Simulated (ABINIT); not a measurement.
# Quasiparticle gap of AlAs (F-43m) in ABINIT, part 3 of 3

Aim: the G0W0 gap of AlAs (F-43m) on LDA, step by step.

ABINIT 10.8.3; LDA and many-body steps on it, plane waves. Known limits of the many-body steps: not at the basis limit; exchange with frozen shells missing; no spin-orbit coupling; coarse k mesh.

So far. Step 4 (Empty states on the mesh, 4×4×4 mesh, 31 bands): On this mesh the gap is 1.351 eV. Step 5 (Screening, 4×4×4 mesh, 27 bands, screening to 87.1 eV): Local fields lower ε∞ by 11 %. On a Γ-centred mesh this coarse the value itself is usually too large, while a short band sum pulls it down.

## (6) Self-energy, 4×4×4 mesh, 27 bands, screening to 87.1 eV

The self-energy is evaluated for the states that the input lists, and the levels follow from it, in one-shot runs by the linearised quasiparticle equation.

This step: G0W0 on LDA, plane waves, norm-conserving pseudopotentials.

File run.abi:

```
acell 3*1.0 Angstrom
rprim 
  0.000000000000 2.830400000000 2.830400000000
  2.830400000000 0.000000000000 2.830400000000
  2.830400000000 2.830400000000 -0.000000000000
ntypat 2
znucl 13 33
natom 2
typat 1 2
xred 
  0.000000000000 0.000000000000 0.000000000000
  0.250000000000 0.250000000000 0.250000000000
pp_dirpath "pseudos"
pseudos "Al.upf, As.upf"
ecut 34
ngkpt 4 4 4
nshiftk 1
shiftk 0 0 0
kptopt 1
chksymbreak 0
istwfk *1
occopt 1
irdwfk 1
optdriver 4
nband 27
gwcalctyp 0
ecutsigx 34
symsigma 1
nkptgw 2
kptgw 
  0.0000000000 0.0000000000 0.0000000000
  0.5000000000 0.5000000000 0.0000000000
bdgw 
  7 13
  8 11
ecuteps 3.2
irdscr 1
ppmodel 1
indata_prefix "in"
outdata_prefix "out"
tmpdata_prefix "tmp"
```

Launch:

```sh
OMP_NUM_THREADS=1 mpirun -n 4 abinit run.abi > log
```

Numbers of over 12 decimals in the logs are rounded to 6 here.

What it wrote:

```text
.Version 10.8.3 of ABINIT. v10.8.2 released Aug 2026.

 Symmetries : space group F-4 3 m (#216); Bravais cF (face-center cubic)
[... echo of the input left out ...]
== DATASET  1 ==================================================================
-   mpi_nproc: 4, omp_nthreads: 1 (-1 if OMP is not activated)

--- !DatasetInfo
iteration_state: {dtset: 1, }
dimensions: {natom: 2, nkpt: 8, mband: 27, nsppol: 1, nspinor: 1, nspden: 1, mpw: 2914, }
cutoff_energies: {ecut:  34.0, pawecutdg:  -1.0, }
electrons: {nelect:   1.80000000E+01, charge:   0.00000000E+00, occopt:   1.00000000E+00, tsmear:   1.00000000E-02, }

 SIGMA: Calculation of the GW corrections

 Based on a program developped by R.W. Godby, V. Olevano, G. Onida, and L. Reining.
 Incorporated in ABINIT by V. Olevano, G.-M. Rignanese, and M. Torrent.
.Using double precision arithmetic ; gwpc =  8

[... cell and pseudopotentials left out ...]
--------------------------------------------------------------------------------

 ==== K-mesh for the wavefunctions ====
 Number of points in the irreducible wedge :     8
[... list of points left out ...]
 Together with 24 symmetry operations and time-reversal symmetry
 yields    64 points in the full Brillouin Zone.

 ==== Q-mesh for screening function ====
 Number of points in the irreducible wedge :     8
[... list of points left out ...]
 Together with 24 symmetry operations and time-reversal symmetry
 yields    64 points in the full Brillouin Zone.

 vcoul_init : cutoff-mode = AUXILIARY_FUNCTION
 q-points for optical limit:   1
     1)      0.000010    0.000020    0.000030
 setmesh: FFT mesh size selected  =    40x   40x   40
          total number of points  =        64000

 Number of electrons calculated from density =   18.0000; Expected =   18.0000
 average of density, n =  0.058817
 r_s =    1.5952
 omega_plasma =   23.3941 [eV]

 === KS Band Gaps ===
  >>>> For spin  1
   Minimum direct gap =   1.8347 [eV], located at k-point      :   0.0000  0.0000  0.0000
   Fundamental gap    =   1.3509 [eV], Top of valence bands at :   0.0000  0.0000  0.0000
                                       Bottom of conduction at :   0.5000  0.5000  0.0000
 SIGMA fundamental parameters:
 PLASMON POLE MODEL  1
 number of plane-waves for SigmaX                 2891
 number of plane-waves for SigmaC and W             65
 number of plane-waves for wavefunctions          2891
 number of bands                                    27
 number of independent spin polarizations            1
 number of spinorial components                      1
 number of k-points in IBZ                           8
 number of q-points in IBZ                           8
 number of symmetry operations                      24
 number of k-points in BZ                           64
 number of q-points in BZ                           64
 number of frequencies for dSigma/dE                 9
 frequency step for dSigma/dE [eV]                0.25
 number of omega for Sigma on real axis              0
 max omega for Sigma on real axis  [eV]           0.00
 zcut for avoiding poles [eV]                     0.10

 EPSILON^-1 parameters (SCR file):
 dimension of the eps^-1 matrix on file             65
 dimension of the eps^-1 matrix used                65
 number of plane-waves for wavefunctions          2891
 number of bands                                    27
 number of q-points in IBZ                           8
 number of frequencies                               2
 number of real frequencies                          1
 number of imag frequencies                          1

 matrix elements of self-energy operator (all in [eV])

 Perturbative Calculation

--- !SelfEnergy_ee
iteration_state: {dtset: 1, }
kpoint     : [   0.000,    0.000,    0.000, ]
spin       : 1
KS_gap     :    1.835
QP_gap     :    2.859
Delta_QP_KS:    1.024
data: !SigmaeeData |
     Band     E0 <VxcDFT>   SigX SigC(E0)      Z dSigC/dE  Sig(E)    E-E0       E
        7   3.709 -12.770 -15.317   2.231   0.788  -0.269 -13.019  -0.248   3.460
        8   3.709 -12.770 -15.317   2.231   0.788  -0.269 -13.019  -0.248   3.460
        9   3.709 -12.770 -15.317   2.231   0.788  -0.269 -13.019  -0.248   3.460
       10   5.544 -11.842  -7.656  -3.210   0.795  -0.258 -11.066   0.776   6.319
       11   7.973  -9.499  -4.835  -3.691   0.787  -0.270  -8.732   0.767   8.739
       12   7.973  -9.499  -4.835  -3.691   0.787  -0.270  -8.732   0.767   8.739
       13   7.973  -9.499  -4.835  -3.691   0.787  -0.270  -8.732   0.767   8.739

--- !SelfEnergy_ee
iteration_state: {dtset: 1, }
kpoint     : [   0.500,    0.500,    0.000, ]
spin       : 1
KS_gap     :    3.523
QP_gap     :    4.497
Delta_QP_KS:    0.974
data: !SigmaeeData |
     Band     E0 <VxcDFT>   SigX SigC(E0)      Z dSigC/dE  Sig(E)    E-E0       E
        8   1.536 -11.442 -14.619   2.649   0.771  -0.297 -11.849  -0.407   1.129
        9   1.536 -11.442 -14.619   2.649   0.771  -0.297 -11.849  -0.407   1.129
       10   5.060  -8.534  -4.576  -3.252   0.803  -0.245  -7.967   0.567   5.627
       11   5.922  -9.156  -5.076  -3.201   0.801  -0.248  -8.452   0.704   6.626

== END DATASET(S) ==============================================================
================================================================================

 -outvars: echo values of variables after computation  --------
           etotal      0.0000000000E+00
            nband          27
             nkpt           8
          spgroup         216
 [... the other variables as echoed above ...]

 Calculation completed.
```

The job ended after 4.4 s (4 MPI ranks of Arm Neoverse N1, shared host; peak memory 0.3 GiB).

This step gave:

| Item | Value |
| --- | --- |
| G0W0 gap on the points computed | 2.167 eV |
| starting gap on the mesh | 1.351 eV |
| k of the valence top | 0, 0, 0 |
| k of the conduction bottom | 0.5, 0.5, 0 |
| Z at the valence top | 0.788 |
| Z at the conduction bottom | 0.803 |
| least direct G0W0 gap on the computed points | 2.859 eV |

The gap on the mesh goes from 1.35 eV to 2.17 eV, a correction of +0.82 eV.

Limits: finite bands, cutoff and mesh; exchange with frozen shells missing; no spin-orbit coupling; coarse k mesh. v1 is the top filled band, c1 the lowest empty one. Levels before and after the correction, in eV, zero at the valence-band top of each column:

```csv
,conduction bottom,valence top
Kohn-Sham,1.35,0.00
G0W0,2.17,0.00
```

```csv
,level,energy (eV)
Kohn-Sham,Γ v3-v1,0.000
Kohn-Sham,Γ c1,1.835
Kohn-Sham,Γ c2-c4,4.264
Kohn-Sham,(0.5 0.5 0) v2-v1,-2.173
Kohn-Sham,(0.5 0.5 0) c1,1.351
Kohn-Sham,(0.5 0.5 0) c2,2.213
G0W0,Γ v3-v1,0.000
G0W0,Γ c1,2.859
G0W0,Γ c2-c4,5.279
G0W0,(0.5 0.5 0) v2-v1,-2.331
G0W0,(0.5 0.5 0) c1,2.167
G0W0,(0.5 0.5 0) c2,3.166
```

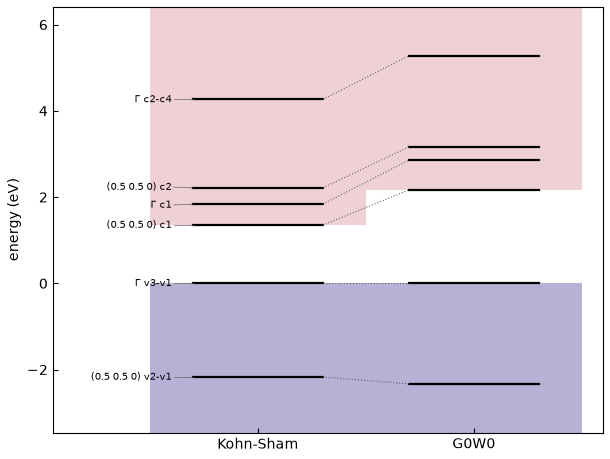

Levels before and after the correction. Shaded: valence and conduction bands.

## (7) Where the time went

Times are wall times on 4 MPI ranks of Arm Neoverse N1, shared host, good to a factor of about two.

| step | time | share | memory (GiB) |
| --- | --- | --- | --- |
| ground state | 12 s | 24 % | 0.28 |
| bands along the symmetry lines | 19 s | 37 % | 0.28 |
| empty states on the mesh | 8.6 s | 17 % | 0.25 |
| screening | 7.3 s | 14 % | 0.41 |
| self-energy | 4.4 s | 8 % | 0.3 |

## (8) What came out

| Quantity | Value |
| --- | --- |
| LDA gap | 1.35 eV, indirect |
| G0W0 gap on the mesh | 2.17 eV |
| GW settings | 4×4×4 mesh, 27 bands, screening to 87.1 eV, Godby-Needs plasmon pole |
| known limits | not at the basis limit; exchange with frozen shells missing; no spin-orbit coupling; coarse k mesh |

What this shows: G0W0 moves the gap on the mesh from 1.35 eV to 2.17 eV (+0.82 eV), with Z of 0.79 and 0.80 at the edges. Local fields lower the RPA ε∞ on this mesh from 17.67 to 15.74; a Γ-centred mesh this coarse tends to raise both, most where the direct gap is narrow, while a short band sum lowers them. Only 2 of the mesh's irreducible points were corrected, so a valley elsewhere could overtake. The dearest step here is «bands along the symmetry lines». Against experiment, by G0W0@LDA: the direct gap of 2.86 eV lies −0.16 eV from the measured 3.018 eV (direct, 300 K, quoted 2023). An exciton line or allowed optical edge lies below the quasiparticle gap by the binding energy; a forbidden edge can push the onset above it. The calculation has static nuclei and no excitons; a measured gap holds zero-point and thermal motion, which mostly lowers it. Bands and cutoff are finite, so the gap is not at the basis limit. The miss can reach some tenths of an eV and take either sign; the mesh is an error of its own. In the G0W0 run levels were corrected at 2 k points alone, so a gap called «on the mesh» is the least over those, and an edge elsewhere would be missed. The 4×4×4 mesh is coarse for this cell, which bears on the long-range parts of exchange and screening. The norm-conserving file of at least one element keeps a d shell over frozen s and p shells of the same row. Exchange with those shells is missing from the self-energy, an error of 0.3 to 0.9 eV in cases checked, whose sign depends on which edge lies on those atoms. The many-body steps are scalar-relativistic: spin-orbit coupling is not in them.

[Paths, hosts, dates, memory and timing lines, banners, echoed tables and standing remarks are left out of the program output.]

[Logs are printed without paths, hosts, clocks, repeated set-up lines and the standing remarks that a program may print on its own settings, such as how far it seeks lower states.]

[Runs of the session that timed out or met a known fault of the program may be left out.]

[Hosts, paths, dates, database ids (printed as entryN), source tags and the programs' standing remarks are cut or masked in the printed files.]

[G0W0 gaps are taken among the corrected bands and points alone; a level outside them can change the order at an edge.]

[Where the unnamed code stands beside ABINIT at settings called matched, ABINIT's density can come from a denser mesh and the files from another edition; pairs whose starting gaps differed by over 0.03 eV were left out, so agreement reads better than it is.]
